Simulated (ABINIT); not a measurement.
# MgF2 (Sellaite): G0W0 with ABINIT, start to end, part 3 of 3

Wanted: ground state, empty states, screening and self-energy for MgF2 (Sellaite).

ABINIT 10.8.3; PBE and many-body steps on it, plane waves. Known limits of the many-body steps: not at the basis limit; coarse k mesh.

So far. Step 3 (Bands along the symmetry lines): The gap is 7.152 eV, as in the run before at this level. Step 4 (Empty states on the mesh, 4×4×4 mesh, 74 bands): On this mesh the gap is 7.152 eV.

## (5) Screening, 4×4×4 mesh, 68 bands, screening to 98 eV

The RPA dielectric matrix is built and inverted for each q.

This step: RPA screening on PBE, plane waves, norm-conserving pseudopotentials.

The input, run.abi:

```
acell 3*1.0 Angstrom
rprim 
  4.625000000000 0.000000000000 0.000000000000
  0.000000000000 4.625000000000 0.000000000000
  0.000000000000 0.000000000000 3.052000000000
ntypat 2
znucl 12 9
natom 6
typat 1 1 2 2 2 2
xred 
  0.000000000000 0.000000000000 0.000000000000
  0.500000000000 0.500000000000 0.500000000000
  0.303000000000 0.303000000000 0.000000000000
  0.197000000000 0.803000000000 0.500000000000
  0.697000000000 0.697000000000 0.000000000000
  0.803000000000 0.197000000000 0.500000000000
pp_dirpath "pseudos"
pseudos "Mg.upf, F.upf"
ecut 38
ngkpt 4 4 4
nshiftk 1
shiftk 0 0 0
kptopt 1
chksymbreak 0
istwfk *1
occopt 1
irdwfk 1
optdriver 3
nband 68
ecuteps 3.6
inclvkb 2
awtr 1
symchi 1
indata_prefix "in"
outdata_prefix "out"
tmpdata_prefix "tmp"
```

The run is started by

```
$ OMP_NUM_THREADS=1 mpirun -n 4 abinit run.abi > log
```

Numbers of over 12 decimals in the logs are rounded to 6 here.

The program printed:

```text
.Version 10.8.3 of ABINIT. v10.8.2 released Aug 2026.

 Symmetries : space group P4_2/m n m (#136); Bravais tP (primitive tetrag.)
[... echo of the input left out ...]
== DATASET  1 ==================================================================
-   mpi_nproc: 4, omp_nthreads: 1 (-1 if OMP is not activated)

--- !DatasetInfo
iteration_state: {dtset: 1, }
dimensions: {natom: 6, nkpt: 18, mband: 68, nsppol: 1, nspinor: 1, nspden: 1, mpw: 4960, }
cutoff_energies: {ecut:  38.0, pawecutdg:  -1.0, }
electrons: {nelect:   4.80000000E+01, charge:   0.00000000E+00, occopt:   1.00000000E+00, tsmear:   1.00000000E-02, }

 SCREENING: Calculation of the susceptibility and dielectric matrices

 Based on a program developped by R.W. Godby, V. Olevano, G. Onida, and L. Reining.
 Incorporated in ABINIT by V. Olevano, G.-M. Rignanese, and M. Torrent.
.Using double precision arithmetic ; gwpc =  8

[... cell and pseudopotentials left out ...]
--------------------------------------------------------------------------------

 ==== K-mesh for the wavefunctions ====
 Number of points in the irreducible wedge :    18
[... list of points left out ...]
 Together with 16 symmetry operations and time-reversal symmetry
 yields    64 points in the full Brillouin Zone.

 ==== Q-mesh for the screening function ====
 Number of points in the irreducible wedge :    18
[... list of points left out ...]
 Together with 16 symmetry operations and time-reversal symmetry
 yields    64 points in the full Brillouin Zone.

 setmesh: FFT mesh size selected  =    32x   32x   24
          total number of points  =        24576

 vcoul_init : cutoff-mode = AUXILIARY_FUNCTION
 q-points for optical limit:   1
     1)      0.000010    0.000020    0.000030

- screening: taking advantage of time-reversal symmetry
- Maximum band index for partially occupied states nbvw = 24
- Remaining bands to be divided among processors   nbcw = 44
- Number of bands treated by each node ~11

 Number of electrons calculated from density =   48.0000; Expected =   48.0000
 average of density, n =  0.108952
 r_s =    1.2988
 omega_plasma =   31.8401 [eV]

 calculating chi0 at frequencies [eV] :
  1    0.000000E+00    0.000000E+00
  2    0.000000E+00    3.184006E+01

--------------------------------------------------------------------------------
  q-point number  1        q = ( 0.000000, 0.000000, 0.000000) [r.l.u.]
--------------------------------------------------------------------------------
[... chi0 elements left out ...]
 For q-point:  0.000010 0.000020 0.000030
  dielectric constant =   1.9293
  dielectric constant without local fields =   2.0020

  Average fulfillment of the sum rule on Im[epsilon] for q-point    1 :     28.75  [%]
[... wings left out ...]
  q-point number  2        q = ( 0.250000, 0.000000, 0.000000) [r.l.u.]
--------------------------------------------------------------------------------
[... chi0 elements left out ...]
  Average fulfillment of the sum rule on Im[epsilon] for q-point    2 :     40.48  [%]

 [... 16 further q-points ...]
```

It took 3.6 min on 4 MPI ranks of Intel Xeon Platinum 8259CL at 2.50GHz (Skylake/Cascade Lake), shared host; peak memory 1.5 GiB; 14 min of CPU time.

This step gave:

| Property | Result |
| --- | --- |
| ε∞ with local fields, on this mesh, along the program's q direction | 1.929 |
| the same without local fields | 2.002 |
| plasma frequency | 31.84 eV |
| plane waves in the screening matrix | 145 |

Local fields lower ε∞ by 4 %. On a Γ-centred mesh this coarse the value itself is usually too large, while a short band sum pulls it down.

## (6) Self-energy, 4×4×4 mesh, 68 bands, screening to 98 eV

The self-energy is evaluated for the states that the input lists, and the levels follow from it, in one-shot runs by the linearised quasiparticle equation.

This step: G0W0 on PBE, plane waves, norm-conserving pseudopotentials.

run.abi, as its differences from that of step 5:

```diff
@@ -27,8 +27,15 @@
 irdwfk 1
-optdriver 3
+optdriver 4
 nband 68
+gwcalctyp 0
+ecutsigx 38
+symsigma 1
+nkptgw 1
+kptgw 
+  0.0000000000 0.0000000000 0.0000000000
+bdgw 
+  22 27
 ecuteps 3.6
-inclvkb 2
-awtr 1
-symchi 1
+irdscr 1
+ppmodel 1
 indata_prefix "in"
```

The program printed:

```text
.Version 10.8.3 of ABINIT. v10.8.2 released Aug 2026.

 Symmetries : space group P4_2/m n m (#136); Bravais tP (primitive tetrag.)
[... echo of the input left out ...]
== DATASET  1 ==================================================================
-   mpi_nproc: 4, omp_nthreads: 1 (-1 if OMP is not activated)

--- !DatasetInfo
iteration_state: {dtset: 1, }
dimensions: {natom: 6, nkpt: 18, mband: 68, nsppol: 1, nspinor: 1, nspden: 1, mpw: 4960, }
cutoff_energies: {ecut:  38.0, pawecutdg:  -1.0, }
electrons: {nelect:   4.80000000E+01, charge:   0.00000000E+00, occopt:   1.00000000E+00, tsmear:   1.00000000E-02, }

 SIGMA: Calculation of the GW corrections

 Based on a program developped by R.W. Godby, V. Olevano, G. Onida, and L. Reining.
 Incorporated in ABINIT by V. Olevano, G.-M. Rignanese, and M. Torrent.
.Using double precision arithmetic ; gwpc =  8

[... cell and pseudopotentials left out ...]
--------------------------------------------------------------------------------

 ==== K-mesh for the wavefunctions ====
 Number of points in the irreducible wedge :    18
[... list of points left out ...]
 Together with 16 symmetry operations and time-reversal symmetry
 yields    64 points in the full Brillouin Zone.

 ==== Q-mesh for screening function ====
 Number of points in the irreducible wedge :    18
[... list of points left out ...]
 Together with 16 symmetry operations and time-reversal symmetry
 yields    64 points in the full Brillouin Zone.

 vcoul_init : cutoff-mode = AUXILIARY_FUNCTION
 q-points for optical limit:   1
     1)      0.000010    0.000020    0.000030
 setmesh: FFT mesh size selected  =    50x   50x   36
          total number of points  =        90000

 Number of electrons calculated from density =   48.0000; Expected =   48.0000
 average of density, n =  0.108952
 r_s =    1.2988
 omega_plasma =   31.8401 [eV]

 === KS Band Gaps ===
  >>>> For spin  1
   Minimum direct gap =   7.1515 [eV], located at k-point      :   0.0000  0.0000  0.0000
   Fundamental gap    =   7.1515 [eV], Top of valence bands at :   0.0000  0.0000  0.0000
                                       Bottom of conduction at :   0.0000  0.0000  0.0000
 SIGMA fundamental parameters:
 PLASMON POLE MODEL  1
 number of plane-waves for SigmaX                 4905
 number of plane-waves for SigmaC and W            145
 number of plane-waves for wavefunctions          4905
 number of bands                                    68
 number of independent spin polarizations            1
 number of spinorial components                      1
 number of k-points in IBZ                          18
 number of q-points in IBZ                          18
 number of symmetry operations                      16
 number of k-points in BZ                           64
 number of q-points in BZ                           64
 number of frequencies for dSigma/dE                 9
 frequency step for dSigma/dE [eV]                0.25
 number of omega for Sigma on real axis              0
 max omega for Sigma on real axis  [eV]           0.00
 zcut for avoiding poles [eV]                     0.10

 EPSILON^-1 parameters (SCR file):
 dimension of the eps^-1 matrix on file            145
 dimension of the eps^-1 matrix used               145
 number of plane-waves for wavefunctions          4905
 number of bands                                    68
 number of q-points in IBZ                          18
 number of frequencies                               2
 number of real frequencies                          1
 number of imag frequencies                          1

 matrix elements of self-energy operator (all in [eV])

 Perturbative Calculation

--- !SelfEnergy_ee
iteration_state: {dtset: 1, }
kpoint     : [   0.000,    0.000,    0.000, ]
spin       : 1
KS_gap     :    7.151
QP_gap     :   11.303
Delta_QP_KS:    4.151
data: !SigmaeeData |
     Band     E0 <VxcDFT>   SigX SigC(E0)      Z dSigC/dE  Sig(E)    E-E0       E
       22  -0.260 -23.179 -30.856   4.832   0.837  -0.194 -25.561  -2.382  -2.641
       23  -0.260 -23.179 -30.856   4.832   0.837  -0.194 -25.561  -2.382  -2.641
       24   0.068 -23.230 -31.033   4.931   0.836  -0.196 -25.631  -2.402  -2.334
       25   7.219 -11.043  -6.580  -2.524   0.903  -0.108  -9.294   1.750   8.969
       26  12.373 -10.209  -5.029  -2.763   0.901  -0.110  -8.032   2.177  14.550
       27  12.373 -10.209  -5.029  -2.763   0.901  -0.110  -8.032   2.177  14.550

== END DATASET(S) ==============================================================
================================================================================

 -outvars: echo values of variables after computation  --------
           etotal      0.0000000000E+00
            nband          68
             nkpt          18
          spgroup         136
 [... the other variables as echoed above ...]

 Calculation completed.
```

Wall time 11 s (4 MPI ranks); peak memory 1.3 GiB; 41 s of CPU time.

Numbers from this step:

```
G0W0 gap on the points computed              : 11.30 eV
starting gap on the mesh                     : 7.152 eV
k of the valence top                         : 0, 0, 0
k of the conduction bottom                   : 0, 0, 0
Z at the valence top                         : 0.836
Z at the conduction bottom                   : 0.903
least direct G0W0 gap on the computed points : 11.30 eV
```

The gap on the mesh goes from 7.15 eV to 11.30 eV, a correction of +4.15 eV.

Limits: finite bands, cutoff and mesh; coarse k mesh. v1 is the top filled band, c1 the lowest empty one. Levels before and after the correction, in eV, zero at the valence-band top of each column:

|  | conduction bottom | valence top |
| --- | --- | --- |
| Kohn-Sham | 7.15 | 0.00 |
| G0W0 | 11.30 | 0.00 |

|  | level | energy (eV) |
| --- | --- | --- |
| Kohn-Sham | Γ v3-v2 | -0.327 |
| Kohn-Sham | Γ v1 | 0.000 |
| Kohn-Sham | Γ c1 | 7.152 |
| Kohn-Sham | Γ c2-c3 | 12.305 |
| G0W0 | Γ v3-v2 | -0.307 |
| G0W0 | Γ v1 | 0.000 |
| G0W0 | Γ c1 | 11.303 |
| G0W0 | Γ c2-c3 | 16.884 |

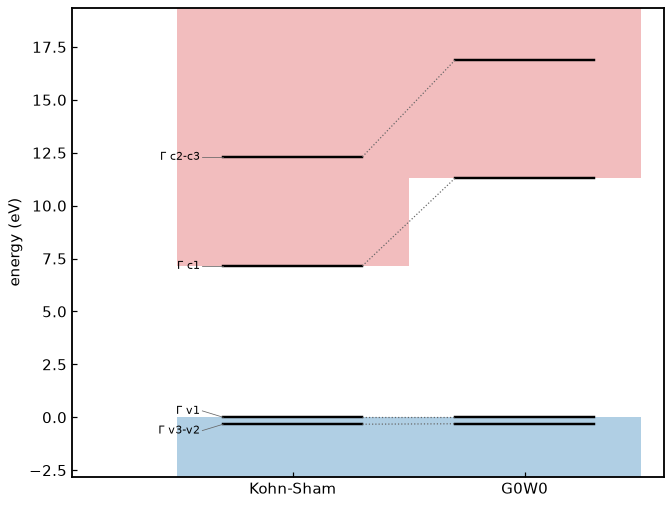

Levels before and after the correction. Shaded: valence and conduction bands.

## (7) Where the time went

Times are wall times on 4 MPI ranks of Intel Xeon Platinum 8259CL at 2.50GHz (Skylake/Cascade Lake), shared host, good to a factor of about two.

| step | time | share | memory (GiB) |
| --- | --- | --- | --- |
| ground state | 60 s | 14 % | 0.39 |
| bands along the symmetry lines | 88 s | 20 % | 0.47 |
| empty states on the mesh | 58 s | 14 % | 0.41 |
| screening | 3.6 min | 50 % | 1.5 |
| self-energy | 11 s | 2 % | 1.3 |

## (8) Results

| Item | Value |
| --- | --- |
| PBE gap | 7.15 eV, direct |
| G0W0 gap on the mesh | 11.30 eV |
| GW settings | 4×4×4 mesh, 68 bands, screening to 98 eV, Godby-Needs plasmon pole |
| known limits | not at the basis limit; coarse k mesh |

**Reading.** G0W0 moves the gap on the mesh from 7.15 eV to 11.30 eV (+4.15 eV), with Z of 0.84 and 0.90 at the edges. Local fields lower the RPA ε∞ on this mesh from 2.00 to 1.93; a Γ-centred mesh this coarse tends to raise both, most where the direct gap is narrow, while a short band sum lowers them. Only 1 of the mesh's irreducible points was corrected, so a valley elsewhere could overtake. The dearest step here is «screening». Bands and cutoff are finite, so the gap is not at the basis limit. The miss can reach some tenths of an eV and take either sign; the mesh is an error of its own. In the G0W0 run levels were corrected at 1 k point alone, so a gap called «on the mesh» is the least over those, and an edge elsewhere would be missed. The 4×4×4 mesh is coarse for this cell, which bears on the long-range parts of exchange and screening.

[Paths, hosts, dates, memory and timing lines, banners, echoed tables and standing remarks are left out of the program output.]

[Logs are printed without paths, hosts, clocks, repeated set-up lines and the standing remarks that a program may print on its own settings, such as how far it seeks lower states.]

[Runs of the session that timed out or met a known fault of the program may be left out.]

[Hosts, paths, dates, database ids (printed as entryN), source tags and the programs' standing remarks are cut or masked in the printed files.]

[G0W0 gaps are taken among the corrected bands and points alone; a level outside them can change the order at an edge.]

[Where the unnamed code stands beside ABINIT at settings called matched, ABINIT's density can come from a denser mesh and the files from another edition; pairs whose starting gaps differed by over 0.03 eV were left out, so agreement reads better than it is.]
